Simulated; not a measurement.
**Geometry relaxation of Zn$_{4}$O$_{5}$ (part 5 of 6)**

Continued. System: Zn$_{4}$O$_{5}$ (slab, 27 atoms in the cell). Method: DFT PBE+D3(BJ), scalar-relativistic, plane waves, PAW, no spin polarisation; cutoff 420 eV, 3×3×1 k-mesh, Gaussian smearing of 0.05 eV. The structure derives from an entry of the Crystallography Open Database. The input holds or restrains some coordinates. It belongs to a series of runs on one base structure; here: 1 O3 a cell, tilted, over a top O site.

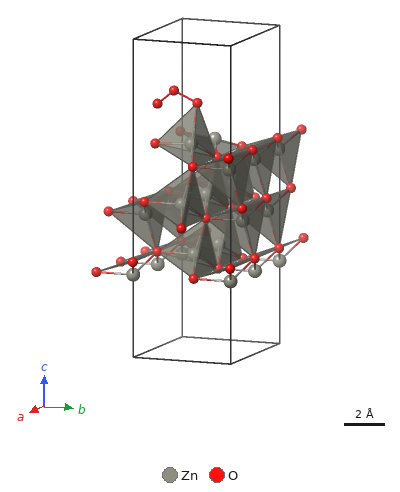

The geometry at step 19 of the log (polyhedral view of the cell of the calculation, with the vacuum cut short, seen slightly off an axis; polyhedra are completed across the faces of the cell).

Trajectory as extended XYZ, continued:
```
27
Lattice="6.5095 0.0000 0.0000 0.0000 5.2564 0.0000 0.0000 0.0000 26.2385" Properties=species:S:1:pos:R:3:forces:R:3 step=14 energy=-48335.80961
Zn    3.2547    5.2479    8.0000    0.0002  -1.3443   1.1322
Zn    0.0000    5.2479    8.0000   -0.0006  -1.3445   1.1344
O     3.2547    3.2564    8.0000   -0.0003   0.7146   0.1331
O     0.0000    3.2564    8.0000    0.0004   0.7148   0.1329
Zn    4.8821    2.6197    8.9396    0.0001   0.6692  -0.8361
Zn    1.6274    2.6197    8.9396   -0.0008   0.6688  -0.8347
O     4.8821    0.6282    8.9396   -0.0024   0.0649  -0.9694
O     1.6274    0.6282    8.9396    0.0038   0.0648  -0.9687
Zn    4.8821    5.2479   10.8187    0.0198  -0.1596   0.3021
Zn    1.6274    5.2479   10.8187   -0.0249  -0.1624   0.2805
O     4.8821    3.2564   10.8187   -0.0086   0.0318   0.3103
O     1.6274    3.2564   10.8187    0.0037   0.0249   0.3312
Zn   -0.0016    2.6010   11.7082   -0.0067   0.0134   0.0262
Zn    3.2563    2.6014   11.7080    0.0004   0.0099   0.0226
O     0.0004    0.6160   11.7420    0.0065  -0.0119   0.0012
O     3.2545    0.6148   11.7428    0.0023  -0.0061   0.0020
Zn    0.0077    5.2266   13.7141   -0.0029  -0.0151  -0.0210
Zn    3.2244    5.2168   13.7001   -0.0172  -0.0049   0.0116
O    -0.0081    3.2388   13.6539    0.0086  -0.0144  -0.0298
O     3.2488    3.2312   13.6540    0.0066  -0.0021  -0.0333
Zn    1.6162    2.4108   14.2898    0.0101   0.0198   0.0129
Zn    4.8785    2.4398   14.3361   -0.0167   0.0082   0.1085
O     1.6236    0.5706   14.5611    0.0110  -0.0017  -0.0202
O     4.8649    0.5712   14.4978    0.0316  -0.0029  -0.0209
O     5.8523    0.9594   16.7762   -0.3201   0.0014   0.1357
O     4.8121    1.0783   17.5151    0.0817   0.5158  -0.1623
O     4.1591    2.2064   17.4234    0.2143  -0.4524  -0.1809
27
Lattice="6.5095 0.0000 0.0000 0.0000 5.2564 0.0000 0.0000 0.0000 26.2385" Properties=species:S:1:pos:R:3:forces:R:3 step=15 energy=-48335.86378
Zn    3.2547    5.2479    8.0000    0.0000  -1.3451   1.1319
Zn    0.0000    5.2479    8.0000   -0.0006  -1.3455   1.1342
O     3.2547    3.2564    8.0000   -0.0002   0.7150   0.1322
O     0.0000    3.2564    8.0000    0.0004   0.7152   0.1318
Zn    4.8821    2.6197    8.9396    0.0004   0.6705  -0.8329
Zn    1.6274    2.6197    8.9396   -0.0012   0.6701  -0.8295
O     4.8821    0.6282    8.9396   -0.0026   0.0648  -0.9676
O     1.6274    0.6282    8.9396    0.0050   0.0648  -0.9668
Zn    4.8821    5.2479   10.8187    0.0147  -0.1654   0.2910
Zn    1.6274    5.2479   10.8187   -0.0140  -0.1682   0.2679
O     4.8821    3.2564   10.8187   -0.0056   0.0256   0.3160
O     1.6274    3.2564   10.8187    0.0013   0.0126   0.3525
Zn   -0.0029    2.6012   11.7120   -0.0040   0.0154   0.0224
Zn    3.2574    2.6013   11.7111   -0.0010   0.0104   0.0212
O     0.0008    0.6150   11.7406    0.0053  -0.0063   0.0024
O     3.2549    0.6136   11.7437   -0.0002  -0.0026  -0.0031
Zn    0.0111    5.2207   13.7055   -0.0069  -0.0109  -0.0059
Zn    3.2238    5.2113   13.6970    0.0015  -0.0043   0.0111
O    -0.0092    3.2323   13.6584   -0.0038  -0.0279  -0.0167
O     3.2523    3.2259   13.6568    0.0103  -0.0148  -0.0334
Zn    1.6184    2.4081   14.2917    0.0088   0.0168  -0.0008
Zn    4.8780    2.4374   14.3636   -0.0330   0.0166   0.1535
O     1.6250    0.5661   14.5568   -0.0018  -0.0025  -0.0074
O     4.8675    0.5612   14.4908    0.0135  -0.0326  -0.0202
O     5.8532    0.9782   16.7451   -0.0297  -0.0870   0.1481
O     4.8301    1.1634   17.4884    0.0366   0.3391  -0.3756
O     4.1410    2.2389   17.2316    0.0076  -0.1252  -0.0563
27
Lattice="6.5095 0.0000 0.0000 0.0000 5.2564 0.0000 0.0000 0.0000 26.2385" Properties=species:S:1:pos:R:3:forces:R:3 step=16 energy=-48335.92760
Zn    3.2547    5.2479    8.0000    0.0000  -1.3461   1.1317
Zn    0.0000    5.2479    8.0000   -0.0009  -1.3467   1.1346
O     3.2547    3.2564    8.0000    0.0000   0.7153   0.1304
O     0.0000    3.2564    8.0000    0.0006   0.7158   0.1296
Zn    4.8821    2.6197    8.9396    0.0006   0.6721  -0.8269
Zn    1.6274    2.6197    8.9396   -0.0021   0.6717  -0.8211
O     4.8821    0.6282    8.9396   -0.0028   0.0646  -0.9655
O     1.6274    0.6282    8.9396    0.0067   0.0647  -0.9639
Zn    4.8821    5.2479   10.8187    0.0137  -0.1687   0.2862
Zn    1.6274    5.2479   10.8187   -0.0098  -0.1714   0.2629
O     4.8821    3.2564   10.8187   -0.0048   0.0196   0.3232
O     1.6274    3.2564   10.8187   -0.0026  -0.0021   0.3812
Zn   -0.0048    2.6019   11.7176   -0.0002   0.0160   0.0297
Zn    3.2587    2.6015   11.7156   -0.0021   0.0115   0.0249
O     0.0009    0.6141   11.7405    0.0083  -0.0041   0.0041
O     3.2554    0.6125   11.7451   -0.0008  -0.0026   0.0064
Zn    0.0132    5.2151   13.7006   -0.0138  -0.0152  -0.0012
Zn    3.2232    5.2061   13.6967    0.0078  -0.0077   0.0065
O    -0.0129    3.2251   13.6666   -0.0116  -0.0348  -0.0205
O     3.2555    3.2200   13.6619    0.0108  -0.0119  -0.0440
Zn    1.6192    2.4056   14.2950   -0.0017   0.0229  -0.0098
Zn    4.8755    2.4361   14.4020   -0.0451   0.0361   0.1955
O     1.6255    0.5620   14.5555    0.0043  -0.0114  -0.0086
O     4.8697    0.5512   14.4883    0.0350  -0.0281  -0.0335
O     5.8769    0.9980   16.7228   -0.2823  -0.0478   0.2425
O     4.8117    1.2258   17.4014    0.2713   0.2919  -0.4570
O     4.1457    2.2925   17.0432    0.0229  -0.1039  -0.1380
27
Lattice="6.5095 0.0000 0.0000 0.0000 5.2564 0.0000 0.0000 0.0000 26.2385" Properties=species:S:1:pos:R:3:forces:R:3 step=17 energy=-48336.00801
Zn    3.2547    5.2479    8.0000   -0.0001  -1.3461   1.1321
Zn    0.0000    5.2479    8.0000   -0.0013  -1.3469   1.1356
O     3.2547    3.2564    8.0000    0.0001   0.7158   0.1277
O     0.0000    3.2564    8.0000    0.0010   0.7165   0.1265
Zn    4.8821    2.6197    8.9396    0.0008   0.6738  -0.8157
Zn    1.6274    2.6197    8.9396   -0.0033   0.6733  -0.8076
O     4.8821    0.6282    8.9396   -0.0028   0.0645  -0.9658
O     1.6274    0.6282    8.9396    0.0087   0.0647  -0.9634
Zn    4.8821    5.2479   10.8187    0.0144  -0.1709   0.2877
Zn    1.6274    5.2479   10.8187   -0.0066  -0.1741   0.2643
O     4.8821    3.2564   10.8187   -0.0030   0.0145   0.3225
O     1.6274    3.2564   10.8187   -0.0091  -0.0165   0.4037
Zn   -0.0069    2.6029   11.7239    0.0015   0.0156   0.0424
Zn    3.2600    2.6020   11.7202   -0.0020   0.0132   0.0356
O     0.0012    0.6133   11.7409    0.0100  -0.0036  -0.0007
O     3.2559    0.6115   11.7469    0.0000  -0.0033   0.0082
Zn    0.0144    5.2095   13.6965   -0.0158  -0.0220   0.0045
Zn    3.2232    5.2015   13.6963    0.0125  -0.0130   0.0090
O    -0.0186    3.2177   13.6753   -0.0125  -0.0416  -0.0321
O     3.2586    3.2149   13.6662   -0.0026  -0.0101  -0.0699
Zn    1.6192    2.4036   14.2963   -0.0085   0.0274  -0.0179
Zn    4.8712    2.4367   14.4457   -0.0627   0.0722   0.2585
O     1.6260    0.5580   14.5539    0.0122  -0.0166  -0.0173
O     4.8722    0.5422   14.4856    0.0485  -0.0556  -0.0765
O     5.8871    1.0115   16.6970   -0.4436   0.0189   0.2786
O     4.7979    1.2928   17.3183    0.3934   0.2138  -0.4691
O     4.1575    2.3465   16.8558    0.0717  -0.0640  -0.2016
27
Lattice="6.5095 0.0000 0.0000 0.0000 5.2564 0.0000 0.0000 0.0000 26.2385" Properties=species:S:1:pos:R:3:forces:R:3 step=18 energy=-48336.09580
Zn    3.2547    5.2479    8.0000   -0.0004  -1.3434   1.1336
Zn    0.0000    5.2479    8.0000   -0.0017  -1.3445   1.1377
O     3.2547    3.2564    8.0000    0.0000   0.7157   0.1231
O     0.0000    3.2564    8.0000    0.0015   0.7167   0.1214
Zn    4.8821    2.6197    8.9396    0.0014   0.6747  -0.7983
Zn    1.6274    2.6197    8.9396   -0.0049   0.6738  -0.7891
O     4.8821    0.6282    8.9396   -0.0027   0.0649  -0.9722
O     1.6274    0.6282    8.9396    0.0110   0.0652  -0.9695
Zn    4.8821    5.2479   10.8187    0.0170  -0.1734   0.2932
Zn    1.6274    5.2479   10.8187   -0.0021  -0.1782   0.2664
O     4.8821    3.2564   10.8187    0.0020   0.0100   0.3092
O     1.6274    3.2564   10.8187   -0.0177  -0.0283   0.4098
Zn   -0.0086    2.6037   11.7298   -0.0038   0.0113   0.0506
Zn    3.2611    2.6024   11.7236    0.0018   0.0114   0.0447
O     0.0019    0.6125   11.7404    0.0098  -0.0041  -0.0179
O     3.2563    0.6108   11.7477    0.0015  -0.0031  -0.0056
Zn    0.0168    5.2023   13.6902   -0.0182  -0.0211   0.0199
Zn    3.2245    5.1965   13.6931    0.0200  -0.0164   0.0191
O    -0.0257    3.2093   13.6812    0.0054  -0.0417  -0.0528
O     3.2612    3.2102   13.6661   -0.0351  -0.0029  -0.1083
Zn    1.6186    2.4014   14.2931   -0.0141   0.0271  -0.0213
Zn    4.8660    2.4403   14.4862   -0.0499   0.1128   0.2380
O     1.6277    0.5536   14.5487    0.0128  -0.0169  -0.0222
O     4.8763    0.5352   14.4759    0.0623  -0.0927  -0.1284
O     5.8826    1.0270   16.6676   -0.5113   0.1160   0.2066
O     4.7819    1.3711   17.2296    0.4102   0.0385  -0.2700
O     4.1793    2.4173   16.6755    0.1059   0.0276  -0.2174
27
Lattice="6.5095 0.0000 0.0000 0.0000 5.2564 0.0000 0.0000 0.0000 26.2385" Properties=species:S:1:pos:R:3:forces:R:3 step=19 energy=-48336.16066
Zn    3.2547    5.2479    8.0000   -0.0013  -1.3365   1.1380
Zn    0.0000    5.2479    8.0000   -0.0014  -1.3382   1.1428
O     3.2547    3.2564    8.0000    0.0005   0.7150   0.1152
O     0.0000    3.2564    8.0000    0.0016   0.7165   0.1122
Zn    4.8821    2.6197    8.9396    0.0031   0.6747  -0.7705
Zn    1.6274    2.6197    8.9396   -0.0080   0.6736  -0.7565
O     4.8821    0.6282    8.9396   -0.0024   0.0658  -0.9893
O     1.6274    0.6282    8.9396    0.0144   0.0665  -0.9890
Zn    4.8821    5.2479   10.8187    0.0233  -0.1843   0.2828
Zn    1.6274    5.2479   10.8187    0.0143  -0.1967   0.2475
O     4.8821    3.2564   10.8187    0.0171   0.0050   0.2708
O     1.6274    3.2564   10.8187   -0.0431  -0.0462   0.3975
Zn   -0.0118    2.6038   11.7377   -0.0056  -0.0060  -0.0154
Zn    3.2627    2.6028   11.7263    0.0051  -0.0145  -0.0295
O     0.0039    0.6108   11.7345    0.0012   0.0051  -0.0293
O     3.2571    0.6102   11.7439   -0.0017   0.0043  -0.0361
Zn    0.0222    5.1905   13.6759    0.0643   0.0075   0.0160
Zn    3.2288    5.1891   13.6800    0.0029   0.0336   0.0305
O    -0.0333    3.1989   13.6766   -0.0557  -0.0594   0.0064
O     3.2572    3.2081   13.6454    0.0324  -0.0641   0.0096
Zn    1.6159    2.4010   14.2755    0.0032  -0.0485  -0.0020
Zn    4.8574    2.4590   14.5419    0.0392  -0.0179  -0.1269
O     1.6326    0.5486   14.5331    0.0046   0.0226  -0.0216
O     4.8872    0.5207   14.4403   -0.0325   0.1495  -0.0281
O     5.8403    1.0328   16.6451   -0.3702   0.1446   0.1152
O     4.7661    1.4803   17.1695    0.2901  -0.1305  -0.1232
O     4.2247    2.5278   16.5181    0.0053   0.1582   0.0332
27
Lattice="6.5095 0.0000 0.0000 0.0000 5.2564 0.0000 0.0000 0.0000 26.2385" Properties=species:S:1:pos:R:3:forces:R:3 step=20 energy=-48336.19316
Zn    3.2547    5.2479    8.0000   -0.0024  -1.3348   1.1386
Zn    0.0000    5.2479    8.0000   -0.0003  -1.3363   1.1431
O     3.2547    3.2564    8.0000    0.0011   0.7148   0.1182
O     0.0000    3.2564    8.0000    0.0011   0.7163   0.1151
Zn    4.8821    2.6197    8.9396    0.0041   0.6713  -0.7874
Zn    1.6274    2.6197    8.9396   -0.0085   0.6704  -0.7694
O     4.8821    0.6282    8.9396   -0.0011   0.0666  -0.9974
O     1.6274    0.6282    8.9396    0.0138   0.0671  -1.0014
Zn    4.8821    5.2479   10.8187    0.0350  -0.1923   0.2512
Zn    1.6274    5.2479   10.8187    0.0201  -0.2156   0.2041
O     4.8821    3.2564   10.8187    0.0306   0.0501   0.2079
O     1.6274    3.2564   10.8187   -0.0449  -0.0104   0.3424
Zn   -0.0119    2.6061   11.7276    0.0077   0.0012  -0.0176
Zn    3.2637    2.6046   11.7139   -0.0153   0.0005  -0.0058
O     0.0058    0.6168   11.7242   -0.0231  -0.0107  -0.0015
O     3.2569    0.6167   11.7313    0.0033  -0.0077  -0.0160
Zn    0.0305    5.2142   13.6681   -0.0476  -0.0381   0.0482
Zn    3.2327    5.2163   13.6704    0.0540  -0.0698   0.0179
O    -0.0320    3.2140   13.6561    0.1195   0.1168  -0.0020
O     3.2617    3.2253   13.6248   -0.1217   0.0765  -0.0275
Zn    1.6197    2.4155   14.2595    0.0174   0.0862  -0.0146
Zn    4.8628    2.5078   14.5067   -0.0187  -0.0213   0.0512
O     1.6388    0.5705   14.5211   -0.0462  -0.0368   0.0467
O     4.8870    0.5809   14.4132    0.0354  -0.0436  -0.0005
O     5.7295    1.0976   16.6457   -0.3129   0.1883   0.1302
O     4.6965    1.6416   17.1600    0.2231  -0.1465  -0.2113
O     4.2383    2.7185   16.4814    0.0744   0.0371   0.0409
27
Lattice="6.5095 0.0000 0.0000 0.0000 5.2564 0.0000 0.0000 0.0000 26.2385" Properties=species:S:1:pos:R:3:forces:R:3 step=21 energy=-48336.19839
Zn    3.2547    5.2479    8.0000   -0.0012  -1.3424   1.1350
Zn    0.0000    5.2479    8.0000   -0.0013  -1.3442   1.1399
O     3.2547    3.2564    8.0000    0.0012   0.7163   0.1234
O     0.0000    3.2564    8.0000    0.0010   0.7183   0.1195
Zn    4.8821    2.6197    8.9396    0.0061   0.6725  -0.8042
Zn    1.6274    2.6197    8.9396   -0.0104   0.6734  -0.7851
O     4.8821    0.6282    8.9396   -0.0023   0.0653  -0.9817
O     1.6274    0.6282    8.9396    0.0142   0.0657  -0.9800
Zn    4.8821    5.2479   10.8187    0.0332  -0.1793   0.2498
Zn    1.6274    5.2479   10.8187    0.0090  -0.2007   0.2266
O     4.8821    3.2564   10.8187    0.0355   0.0673   0.2199
O     1.6274    3.2564   10.8187   -0.0547   0.0078   0.3453
Zn   -0.0122    2.6118   11.7302    0.0166  -0.0024  -0.0186
Zn    3.2634    2.6074   11.7117   -0.0189  -0.0159  -0.0315
O     0.0041    0.6214   11.7277   -0.0143  -0.0030   0.0217
O     3.2572    0.6189   11.7356    0.0132  -0.0017   0.0274
Zn    0.0266    5.2344   13.6798    0.0718  -0.0198  -0.0297
Zn    3.2363    5.2288   13.6844   -0.0765  -0.0157  -0.0422
O    -0.0262    3.2413   13.6565    0.0416   0.0552  -0.0159
O     3.2565    3.2454   13.6159   -0.0379   0.0708  -0.0154
Zn    1.6226    2.4408   14.2585   -0.0248   0.0055   0.0149
Zn    4.8594    2.5428   14.5081    0.0249   0.1467  -0.1221
O     1.6372    0.5937   14.5310   -0.0134  -0.0041   0.0197
O     4.8872    0.6153   14.4215    0.0250  -0.0226  -0.0019
O     5.6303    1.1292   16.5517   -0.1526  -0.0210   0.0403
O     4.6133    1.6896   17.0643    0.0925  -0.0437   0.2578
O     4.2612    2.8559   16.4654    0.0234  -0.0489  -0.1134
27
Lattice="6.5095 0.0000 0.0000 0.0000 5.2564 0.0000 0.0000 0.0000 26.2385" Properties=species:S:1:pos:R:3:forces:R:3 step=22 energy=-48336.21078
Zn    3.2547    5.2479    8.0000   -0.0002  -1.3426   1.1350
Zn    0.0000    5.2479    8.0000   -0.0018  -1.3443   1.1387
O     3.2547    3.2564    8.0000    0.0002   0.7162   0.1250
O     0.0000    3.2564    8.0000    0.0016   0.7182   0.1210
Zn    4.8821    2.6197    8.9396    0.0067   0.6708  -0.8045
Zn    1.6274    2.6197    8.9396   -0.0107   0.6714  -0.7927
O     4.8821    0.6282    8.9396   -0.0021   0.0649  -0.9808
O     1.6274    0.6282    8.9396    0.0113   0.0653  -0.9773
Zn    4.8821    5.2479   10.8187    0.0258  -0.1650   0.2668
Zn    1.6274    5.2479   10.8187    0.0043  -0.1812   0.2419
O     4.8821    3.2564   10.8187    0.0338   0.0835   0.2217
O     1.6274    3.2564   10.8187   -0.0667   0.0427   0.3102
Zn   -0.0100    2.6183   11.7295   -0.0039  -0.0139   0.0008
Zn    3.2602    2.6126   11.7102    0.0121  -0.0218   0.0050
O     0.0029    0.6265   11.7290   -0.0041   0.0154   0.0134
O     3.2568    0.6239   11.7351    0.0012   0.0156   0.0016
Zn    0.0281    5.2588   13.6852    0.0355   0.0302  -0.0197
Zn    3.2288    5.2527   13.6867   -0.0385   0.0404  -0.0204
O    -0.0190    3.2732   13.6521   -0.0638  -0.0376  -0.0021
O     3.2466    3.2754   13.6108    0.0570  -0.0351   0.0045
Zn    1.6200    2.4709   14.2653    0.0082  -0.0767   0.0272
Zn    4.8600    2.5758   14.4999   -0.0174   0.0379   0.0079
O     1.6322    0.6205   14.5415    0.0169   0.0566   0.0148
O     4.8842    0.6411   14.4228   -0.0631   0.0221   0.0070
O     5.5311    1.0931   16.6062   -0.1280   0.1648   0.1542
O     4.5647    1.7422   17.1172    0.0851  -0.1322  -0.1666
O     4.2729    2.9062   16.4725    0.0996  -0.0665  -0.0300
27
Lattice="6.5095 0.0000 0.0000 0.0000 5.2564 0.0000 0.0000 0.0000 26.2385" Properties=species:S:1:pos:R:3:forces:R:3 step=23 energy=-48336.21411
Zn    3.2547    5.2479    8.0000   -0.0008  -1.3407   1.1361
Zn    0.0000    5.2479    8.0000   -0.0013  -1.3422   1.1399
O     3.2547    3.2564    8.0000    0.0002   0.7159   0.1239
O     0.0000    3.2564    8.0000    0.0017   0.7177   0.1204
Zn    4.8821    2.6197    8.9396    0.0059   0.6701  -0.8016
Zn    1.6274    2.6197    8.9396   -0.0100   0.6701  -0.7902
O     4.8821    0.6282    8.9396   -0.0014   0.0652  -0.9849
O     1.6274    0.6282    8.9396    0.0106   0.0657  -0.9842
Zn    4.8821    5.2479   10.8187    0.0319  -0.1669   0.2716
Zn    1.6274    5.2479   10.8187   -0.0040  -0.1838   0.2339
O     4.8821    3.2564   10.8187    0.0307   0.0925   0.2080
O     1.6274    3.2564   10.8187   -0.0601   0.0501   0.3007
Zn   -0.0098    2.6180   11.7275   -0.0042  -0.0066   0.0080
Zn    3.2605    2.6126   11.7097    0.0091  -0.0027   0.0156
O     0.0032    0.6281   11.7280    0.0018   0.0024  -0.0101
O     3.2563    0.6264   11.7319   -0.0036   0.0031  -0.0136
Zn    0.0301    5.2640   13.6826   -0.0457   0.0142   0.0169
Zn    3.2227    5.2605   13.6805    0.0306  -0.0018   0.0071
O    -0.0207    3.2740   13.6481    0.0031   0.0072   0.0016
O     3.2478    3.2787   13.6100    0.0061  -0.0138   0.0095
Zn    1.6191    2.4716   14.2671    0.0169   0.0046   0.0022
Zn    4.8618    2.5812   14.4928   -0.0265  -0.0548   0.0477
O     1.6318    0.6256   14.5429   -0.0076   0.0072   0.0296
O     4.8798    0.6460   14.4168    0.0321   0.0426   0.0260
O     5.5270    1.0761   16.6640   -0.1045  -0.0433   0.0209
O     4.5312    1.7133   17.1174    0.1421   0.0205  -0.1124
O     4.2850    2.8840   16.4706   -0.0542   0.0073  -0.0211
```

Time and hardware: the PBE+D3(BJ) relaxation behind this (27 atoms in its input) needed 6.1 min of wall time on 8 threads of Intel Xeon Platinum 8259CL (Skylake/Cascade Lake), with a peak memory of 3 GiB. The command was `dft run input.yaml --threads 8 --pin off --max-ram 20480MiB --backend cpu --events-out ev --progress --plain --runs-dir out`. The host was shared with other jobs. The program was a development build.
